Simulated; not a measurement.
# Electron–phonon renormalisation of the gap of CaC2, part 3 of 4

How does the gap of CaC2 change when the atoms vibrate? The cell was relaxed beforehand at this level; its volume lies 4.2 % under that of the starting entry.

DFT PBEsol, scalar-relativistic, plane waves, PAW.

So far, gap on the ground-state mesh (eV): step 2 (tighter thresholds) 2.19; step 5 (phonons, q mesh 3×3×3) 2.16. Also highest frequency on the path or at a solved wavevector (cm⁻¹): step 5 1891.

## Step 6: The crystal at rest, 81 atoms

The undisplaced cell with the same mesh and settings, so that errors cancel in the differences.

System of this step: CaC2. The cell holds 81 atoms: 27 Ca and 54 C. Cell: a = 12.101 Å, b = 12.101 Å, c = 12.101 Å, α = 124.9°, β = 106.2°, γ = 98.6°. It derives from CaC2, repeated 3×3×3.

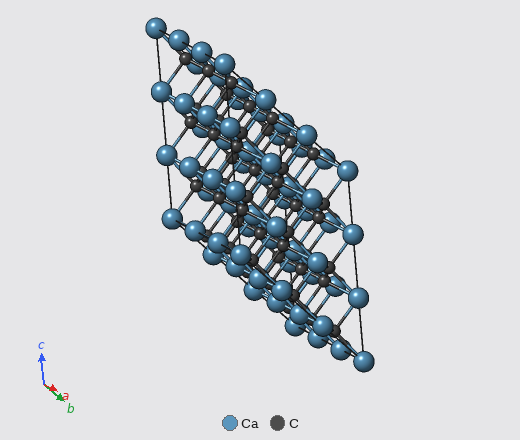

The cell of this step (calcium blue, carbon dark grey). Bonds to atoms that aren't drawn are left out. Some periodic images of atoms are drawn too.

Contents of input.yaml:

```yaml
crystal:
  lattice:
    - [-5.5996489626, 7.2666763989, 7.8911623494]
    - [5.5996489626, -7.2666763989, 7.8911623494]
    - [5.5996489626, 7.2666763989, -7.8911623494]
  atoms:
    - { symbol: Ca, position: [0.0, 0.0, 0.0] }
    - { symbol: Ca, position: [0.3333333333, 0.0, 0.0] }
    - { symbol: Ca, position: [0.6666666667, 0.0, 0.0] }
    - { symbol: Ca, position: [0.0, 0.3333333333, 0.0] }
    - { symbol: Ca, position: [0.3333333333, 0.3333333333, 0.0] }
    - { symbol: Ca, position: [0.6666666667, 0.3333333333, 0.0] }
    - { symbol: Ca, position: [0.0, 0.6666666667, 0.0] }
    - { symbol: Ca, position: [0.3333333333, 0.6666666667, 0.0] }
    - { symbol: Ca, position: [0.6666666667, 0.6666666667, 0.0] }
    - { symbol: Ca, position: [0.0, 0.0, 0.3333333333] }
    - { symbol: Ca, position: [0.3333333333, 0.0, 0.3333333333] }
    - { symbol: Ca, position: [0.6666666667, 0.0, 0.3333333333] }
    - { symbol: Ca, position: [0.0, 0.3333333333, 0.3333333333] }
    - { symbol: Ca, position: [0.3333333333, 0.3333333333, 0.3333333333] }
    - { symbol: Ca, position: [0.6666666667, 0.3333333333, 0.3333333333] }
    - { symbol: Ca, position: [0.0, 0.6666666667, 0.3333333333] }
    - { symbol: Ca, position: [0.3333333333, 0.6666666667, 0.3333333333] }
    - { symbol: Ca, position: [0.6666666667, 0.6666666667, 0.3333333333] }
    - { symbol: Ca, position: [0.0, 0.0, 0.6666666667] }
    - { symbol: Ca, position: [0.3333333333, 0.0, 0.6666666667] }
    - { symbol: Ca, position: [0.6666666667, 0.0, 0.6666666667] }
    - { symbol: Ca, position: [0.0, 0.3333333333, 0.6666666667] }
    - { symbol: Ca, position: [0.3333333333, 0.3333333333, 0.6666666667] }
    - { symbol: Ca, position: [0.6666666667, 0.3333333333, 0.6666666667] }
    - { symbol: Ca, position: [0.0, 0.6666666667, 0.6666666667] }
    - { symbol: Ca, position: [0.3333333333, 0.6666666667, 0.6666666667] }
    - { symbol: Ca, position: [0.6666666667, 0.6666666667, 0.6666666667] }
    - { symbol: C, position: [0.1234501132, 0.1666666667, 0.2901167798] }
    - { symbol: C, position: [0.4567834465, 0.1666666667, 0.2901167798] }
    - { symbol: C, position: [0.7901167798, 0.1666666667, 0.2901167798] }
    - { symbol: C, position: [0.1234501132, 0.5, 0.2901167798] }
    - { symbol: C, position: [0.4567834465, 0.5, 0.2901167798] }
    - { symbol: C, position: [0.7901167798, 0.5, 0.2901167798] }
    - { symbol: C, position: [0.1234501132, 0.8333333333, 0.2901167798] }
    - { symbol: C, position: [0.4567834465, 0.8333333333, 0.2901167798] }
    - { symbol: C, position: [0.7901167798, 0.8333333333, 0.2901167798] }
    - { symbol: C, position: [0.1234501132, 0.1666666667, 0.6234501132] }
    - { symbol: C, position: [0.4567834465, 0.1666666667, 0.6234501132] }
    - { symbol: C, position: [0.7901167798, 0.1666666667, 0.6234501132] }
    - { symbol: C, position: [0.1234501132, 0.5, 0.6234501132] }
    - { symbol: C, position: [0.4567834465, 0.5, 0.6234501132] }
    - { symbol: C, position: [0.7901167798, 0.5, 0.6234501132] }
    - { symbol: C, position: [0.1234501132, 0.8333333333, 0.6234501132] }
    - { symbol: C, position: [0.4567834465, 0.8333333333, 0.6234501132] }
    - { symbol: C, position: [0.7901167798, 0.8333333333, 0.6234501132] }
    - { symbol: C, position: [0.1234501132, 0.1666666667, 0.9567834465] }
    - { symbol: C, position: [0.4567834465, 0.1666666667, 0.9567834465] }
    - { symbol: C, position: [0.7901167798, 0.1666666667, 0.9567834465] }
    - { symbol: C, position: [0.1234501132, 0.5, 0.9567834465] }
    - { symbol: C, position: [0.4567834465, 0.5, 0.9567834465] }
    - { symbol: C, position: [0.7901167798, 0.5, 0.9567834465] }
    - { symbol: C, position: [0.1234501132, 0.8333333333, 0.9567834465] }
    - { symbol: C, position: [0.4567834465, 0.8333333333, 0.9567834465] }
    - { symbol: C, position: [0.7901167798, 0.8333333333, 0.9567834465] }
    - { symbol: C, position: [0.2098832202, 0.1666666667, 0.0432165535] }
    - { symbol: C, position: [0.5432165535, 0.1666666667, 0.0432165535] }
    - { symbol: C, position: [0.8765498868, 0.1666666667, 0.0432165535] }
    - { symbol: C, position: [0.2098832202, 0.5, 0.0432165535] }
    - { symbol: C, position: [0.5432165535, 0.5, 0.0432165535] }
    - { symbol: C, position: [0.8765498868, 0.5, 0.0432165535] }
    - { symbol: C, position: [0.2098832202, 0.8333333333, 0.0432165535] }
    - { symbol: C, position: [0.5432165535, 0.8333333333, 0.0432165535] }
    - { symbol: C, position: [0.8765498868, 0.8333333333, 0.0432165535] }
    - { symbol: C, position: [0.2098832202, 0.1666666667, 0.3765498868] }
    - { symbol: C, position: [0.5432165535, 0.1666666667, 0.3765498868] }
    - { symbol: C, position: [0.8765498868, 0.1666666667, 0.3765498868] }
    - { symbol: C, position: [0.2098832202, 0.5, 0.3765498868] }
    - { symbol: C, position: [0.5432165535, 0.5, 0.3765498868] }
    - { symbol: C, position: [0.8765498868, 0.5, 0.3765498868] }
    - { symbol: C, position: [0.2098832202, 0.8333333333, 0.3765498868] }
    - { symbol: C, position: [0.5432165535, 0.8333333333, 0.3765498868] }
    - { symbol: C, position: [0.8765498868, 0.8333333333, 0.3765498868] }
    - { symbol: C, position: [0.2098832202, 0.1666666667, 0.7098832202] }
    - { symbol: C, position: [0.5432165535, 0.1666666667, 0.7098832202] }
    - { symbol: C, position: [0.8765498868, 0.1666666667, 0.7098832202] }
    - { symbol: C, position: [0.2098832202, 0.5, 0.7098832202] }
    - { symbol: C, position: [0.5432165535, 0.5, 0.7098832202] }
    - { symbol: C, position: [0.8765498868, 0.5, 0.7098832202] }
    - { symbol: C, position: [0.2098832202, 0.8333333333, 0.7098832202] }
    - { symbol: C, position: [0.5432165535, 0.8333333333, 0.7098832202] }
    - { symbol: C, position: [0.8765498868, 0.8333333333, 0.7098832202] }
kpoints:
  mp_grid: { grid: [2, 2, 2] }
hamiltonian:
  xc: pbesol
scf:
  occupations: { method: gaussian, width: 0.01 }
  n_extra_bands: 20
output:
  stress: true
  eigenvalues: true
  eigenstates:
    kpoints: [[0.203335275, 0.796664725, 0.203335275], [0.0, 0.0, 0.0]]
```

Started as:

```console
$ dft run input.yaml --threads 16 --pin off --max-ram 61440MiB --backend cuda --events-out ev --progress --plain --runs-dir out --max-vram 78GiB
```

Numbers of over 12 decimals in the logs are rounded to 6 here.

The log of the run:

```text
[...]
Crystal: 81 atoms, lattice volume = 1284.392 Å³
Basis set: ecut = 420 eV, 25073 PW (Γ)
Bands: 263, of which v1, the nominal top of the filled ones, is band 243 counted from 1 (242 counted from 0)
Symmetry: 216 space group operations
[...]
k-points: 5 of 8
[...]
SCF iter   1: F=—  HF=-61746.033354 eV  |F-HF|=—  |Δ(HF+E_count)|=         —  Δρ=6.10e-3  dr2=5.18e-1  ethr=1.77e-3  ⟨swp⟩=7.2  Hψ=5474  notcnv=0
[...]
SCF iter   7: F=-61745.921903 eV  HF=-61745.921903 eV  |F-HF|=7.42e-10  |Δ(HF+E_count)|=   3.01e-7  Δρ=8.18e-7  dr2=1.05e-8  ethr=2.06e-11  ⟨swp⟩=10.0  Hψ=6774  notcnv=0
SCF 1 converged in 7 iterations: F = -61745.921903 eV  dr2 = 1.05e-8
[...]
SCF converged after 7 iterations
Free energy (F): -61745.921903 eV
[...]
Internal energy: -61745.921903 eV  (E = F + TS)
E sigma→0 (E₀):  -61745.921903 eV
Fermi energy:    5.550524 eV
[...]
```

The job ended after 3.3 s (1 × NVIDIA GB200 with 16 threads of Arm Neoverse V2, shared host; peak memory 1.5 GiB).

Numbers from this step:

| Item | Value |
| --- | --- |
| free energy | -61745.9219 eV |
| pressure | 0.003432 GPa |

From the run's Fermi level; bands 1 to 243 are filled. Levels at the listed points:

| k1 | k2 | k3 | band 241 (eV) | band 242 (eV) | band 243 (eV) | band 244 (eV) | band 245 (eV) | band 246 (eV) |
| --- | --- | --- | --- | --- | --- | --- | --- | --- |
| 0.2033 | 0.7967 | 0.2033 | -1.254 | -1.254 | -1.042 | 1.304 | 1.681 | 1.681 |
| 0 | 0 | 0 | -1.346 | -1.25 | -1.25 | 1.11 | 1.536 | 1.536 |

The run ends at a pressure of 0.00 GPa.

## Step 7: Thermal line, sign 1

All modes are displaced at once by their r.m.s. amplitudes at 0 K with random signs.

Contents of input.yaml:

```yaml
crystal:
  lattice:
    - [-5.5996489626, 7.2666763989, 7.8911623494]
    - [5.5996489626, -7.2666763989, 7.8911623494]
    - [5.5996489626, 7.2666763989, -7.8911623494]
  atoms:
    - { symbol: Ca, position: [0.0016297757, 0.0032927014, -0.0054769618] }
    - { symbol: Ca, position: [0.325823025, -0.0096118137, -0.0065697623] }
    - { symbol: Ca, position: [0.6691142036, -0.007018268, -0.0053875598] }
    - { symbol: Ca, position: [0.0011054134, 0.336806461, 0.0031075112] }
    - { symbol: Ca, position: [0.3311015226, 0.3217087106, -0.0172501712] }
    - { symbol: Ca, position: [0.663274152, 0.3394044674, -0.0008114843] }
    - { symbol: Ca, position: [0.0061728353, 0.6696534796, 0.0028124433] }
    - { symbol: Ca, position: [0.3287492105, 0.6585915512, -3.82688e-05] }
    - { symbol: Ca, position: [0.6679466464, 0.665218628, 0.0037353187] }
    - { symbol: Ca, position: [0.0051451642, 0.0015336175, 0.332802912] }
    - { symbol: Ca, position: [0.3384222364, 0.0082180056, 0.3446607508] }
    - { symbol: Ca, position: [0.6703108872, -0.0041085032, 0.3351863804] }
    - { symbol: Ca, position: [-0.0043699559, 0.3400635879, 0.3332225935] }
    - { symbol: Ca, position: [0.3276269962, 0.3381901288, 0.3320684102] }
    - { symbol: Ca, position: [0.6663402097, 0.3414232283, 0.3353489778] }
    - { symbol: Ca, position: [0.0091452146, 0.6755167784, 0.3413993498] }
    - { symbol: Ca, position: [0.3372124765, 0.6620970356, 0.3276670377] }
    - { symbol: Ca, position: [0.6815569722, 0.6740028595, 0.3444210975] }
    - { symbol: Ca, position: [-0.0096284802, 0.003684023, 0.6673587649] }
    - { symbol: Ca, position: [0.3351130525, -0.0028364128, 0.6698556181] }
    - { symbol: Ca, position: [0.6726974676, 0.0058410536, 0.6758590848] }
    - { symbol: Ca, position: [-0.0043227737, 0.3422577246, 0.6784370551] }
    - { symbol: Ca, position: [0.32296369, 0.3288073912, 0.6611842836] }
    - { symbol: Ca, position: [0.6504945969, 0.3306074446, 0.6498017169] }
    - { symbol: Ca, position: [0.0039248485, 0.6706300538, 0.6709366915] }
    - { symbol: Ca, position: [0.3356165307, 0.662518389, 0.6652946397] }
    - { symbol: Ca, position: [0.6658583959, 0.662686307, 0.6628960276] }
    - { symbol: C, position: [0.1297469232, 0.1678623157, 0.2850325843] }
    - { symbol: C, position: [0.4554546703, 0.1639693984, 0.2799308488] }
    - { symbol: C, position: [0.7944355225, 0.1684781905, 0.2921103995] }
    - { symbol: C, position: [0.1217592476, 0.5042912899, 0.2858994708] }
    - { symbol: C, position: [0.4567940151, 0.5026346865, 0.2877583555] }
    - { symbol: C, position: [0.7914585271, 0.5009387899, 0.2905368641] }
    - { symbol: C, position: [0.1298853325, 0.8224501183, 0.2853020231] }
    - { symbol: C, position: [0.461865869, 0.8359626466, 0.3053308256] }
    - { symbol: C, position: [0.7991221328, 0.8325233326, 0.2950800169] }
    - { symbol: C, position: [0.1225642038, 0.1765390747, 0.6242780601] }
    - { symbol: C, position: [0.4622343713, 0.1761867072, 0.6396816767] }
    - { symbol: C, position: [0.7887872989, 0.174390556, 0.6326760369] }
    - { symbol: C, position: [0.1249772168, 0.4771746563, 0.6068010975] }
    - { symbol: C, position: [0.4591891717, 0.4891605218, 0.6050979803] }
    - { symbol: C, position: [0.7784569261, 0.4930598825, 0.6170198828] }
    - { symbol: C, position: [0.1126660472, 0.8271491218, 0.6367009065] }
    - { symbol: C, position: [0.4656624635, 0.825804826, 0.6119259732] }
    - { symbol: C, position: [0.7932521676, 0.8340624067, 0.6307621665] }
    - { symbol: C, position: [0.1213999393, 0.1687192647, 0.9570417751] }
    - { symbol: C, position: [0.456902245, 0.1686729097, 0.9585846501] }
    - { symbol: C, position: [0.7964056201, 0.1851335367, 0.9706428315] }
    - { symbol: C, position: [0.1108348959, 0.4907293396, 0.9522014591] }
    - { symbol: C, position: [0.45411544, 0.4871753283, 0.9468872441] }
    - { symbol: C, position: [0.7975381167, 0.5015939896, 0.9536256575] }
    - { symbol: C, position: [0.1226394807, 0.841417927, 0.9667958226] }
    - { symbol: C, position: [0.4549348645, 0.8186442524, 0.9403327855] }
    - { symbol: C, position: [0.7941361396, 0.8226343221, 0.9516235003] }
    - { symbol: C, position: [0.2052447635, 0.155664415, 0.033448123] }
    - { symbol: C, position: [0.5453553846, 0.1547802646, 0.0326103536] }
    - { symbol: C, position: [0.8745079647, 0.1583278094, 0.044475841] }
    - { symbol: C, position: [0.2068872408, 0.5060717538, 0.0495460514] }
    - { symbol: C, position: [0.54716597, 0.511192224, 0.0487511859] }
    - { symbol: C, position: [0.8749210811, 0.5216303332, 0.0717298874] }
    - { symbol: C, position: [0.2081200665, 0.8290434735, 0.0388430905] }
    - { symbol: C, position: [0.5377129969, 0.8380876267, 0.054513353] }
    - { symbol: C, position: [0.8710926199, 0.8307295879, 0.0481434753] }
    - { symbol: C, position: [0.2138233441, 0.1692612176, 0.3801242865] }
    - { symbol: C, position: [0.5334042561, 0.158520442, 0.3632483846] }
    - { symbol: C, position: [0.8710329947, 0.1546526852, 0.3732986581] }
    - { symbol: C, position: [0.2090219023, 0.5059252642, 0.3731184353] }
    - { symbol: C, position: [0.5391685989, 0.5012642998, 0.3784142326] }
    - { symbol: C, position: [0.8796892335, 0.5115638265, 0.3816078494] }
    - { symbol: C, position: [0.2155683508, 0.8370068811, 0.3846735119] }
    - { symbol: C, position: [0.5427914956, 0.8188432948, 0.3667111313] }
    - { symbol: C, position: [0.8763622958, 0.8244754843, 0.3722421309] }
    - { symbol: C, position: [0.1981777503, 0.1565376486, 0.7017620873] }
    - { symbol: C, position: [0.545977907, 0.1709725246, 0.7179772274] }
    - { symbol: C, position: [0.8756827367, 0.1586540675, 0.7003271875] }
    - { symbol: C, position: [0.2235784589, 0.5149243269, 0.7206959914] }
    - { symbol: C, position: [0.5359363817, 0.499699313, 0.7049740759] }
    - { symbol: C, position: [0.8732477163, 0.5046512727, 0.7145575449] }
    - { symbol: C, position: [0.2138707121, 0.8223971939, 0.6978146345] }
    - { symbol: C, position: [0.5452039068, 0.8477820238, 0.7276344227] }
    - { symbol: C, position: [0.882490667, 0.8159865881, 0.7006790812] }
kpoints:
  mp_grid: { grid: [2, 2, 2] }
hamiltonian:
  xc: pbesol
scf:
  occupations: { method: gaussian, width: 0.01 }
  n_extra_bands: 20
output:
  stress: true
  eigenvalues: true
  eigenstates:
    kpoints: [[0.203335275, 0.796664725, 0.203335275], [0.0, 0.0, 0.0]]
```

The log of the run:

```text
[...]
Crystal: 81 atoms, lattice volume = 1284.392 Å³
Basis set: ecut = 420 eV, 25073 PW (Γ)
Bands: 263, of which v1, the nominal top of the filled ones, is band 243 counted from 1 (242 counted from 0)
Symmetry: 1 space group operations
[...]
k-points: 8
[...]
SCF iter   1: F=—  HF=-61742.584619 eV  |F-HF|=—  |Δ(HF+E_count)|=         —  Δρ=6.22e-3  dr2=5.67e-1  ethr=1.77e-3  ⟨swp⟩=8.0  Hψ=9074  notcnv=0  defer=2
[...]
SCF iter   6: F=—  HF=-61742.447248 eV  |F-HF|=—  |Δ(HF+E_count)|=   1.43e-4  Δρ=5.57e-5  dr2=5.91e-5  ethr=4.04e-8  ⟨swp⟩=2.0  Hψ=3031  notcnv=0  defer=119
[...]
SCF iter   8: F=—  HF=-61742.448854 eV  |F-HF|=—  |Δ(HF+E_count)|=   2.45e-6  Δρ=6.31e-6  dr2=6.30e-7  ethr=1.13e-9  ⟨swp⟩=2.0  Hψ=2901  notcnv=0  defer=119
[...]
SCF iter  10: F=-61742.448855 eV  HF=-61742.448855 eV  |F-HF|=2.15e-9  |Δ(HF+E_count)|=   4.78e-9  Δρ=8.61e-7  dr2=1.05e-8  ethr=2.06e-11  ⟨swp⟩=4.0  Hψ=5794  notcnv=0
SCF 1 converged in 10 iterations: F = -61742.448855 eV  dr2 = 1.05e-8
[...]
SCF converged after 10 iterations
Free energy (F): -61742.448855 eV
[...]
Internal energy: -61742.448855 eV  (E = F + TS)
E sigma→0 (E₀):  -61742.448855 eV
Fermi energy:    5.579107 eV
[...]
```

It took 3.3 s on 1 × NVIDIA GB200 with 16 threads; peak memory 1.4 GiB.

This step gave:

```yaml
free_energy: -61742.4489 eV
pressure: -0.1401 GPa
energy_per_atom: -762.2525 eV
```

From the run's Fermi level; bands 1 to 243 are filled. Levels at the listed points:

```
    k1      k2      k3  band 241 (eV)  band 242 (eV)  band 243 (eV)  band 244 (eV)  band 245 (eV)  band 246 (eV)
0.2033  0.7967  0.2033         -1.295         -1.214         -1.049          1.251          1.502          1.572
     0       0       0         -1.286         -1.235         -1.179          1.071          1.365           1.43
```

The run ends at a pressure of -0.14 GPa.

(Continued in part 4 of 4.)

[Launcher and loader lines and one remark on files are left out of these logs.]

[Logs are printed without paths, hosts, clocks, repeated set-up lines and the standing remarks that a program may print on its own settings, such as how far it seeks lower states.]

[Hosts, paths, dates, database ids (printed as entryN), source tags and the programs' standing remarks are cut or masked in the printed files.]
